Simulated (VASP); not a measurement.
# Electron bands of ZnAu, by element

ZnAu in the cubic space group Pm3̄m; a = 3.104 Å. A PBEsol calculation by VASP (12 × 12 × 12 k-points). The size of the dots shows how much of each state lies on each element, as shares of the weight projected on atoms.

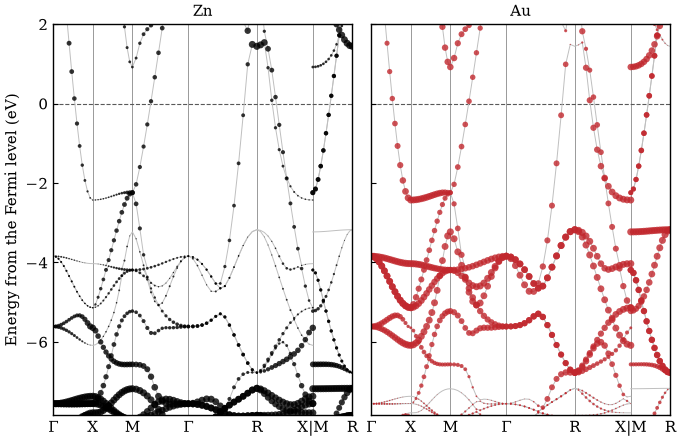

Within 0.3 eV of the Fermi level the states on these lines have 65 % of their weight on Au and 35 % on Zn. The run leaves out spin–orbit coupling, which for Au splits and shifts bands noticeably.

Cost of the run (VASP, SCF and bands, PBEsol, ZnAu, 2 atoms, k-mesh 12×12×12, cutoff 400 eV): 11 s of wall time on 2 MPI ranks of Intel Xeon Platinum 8488C (Sapphire Rapids), shared host.
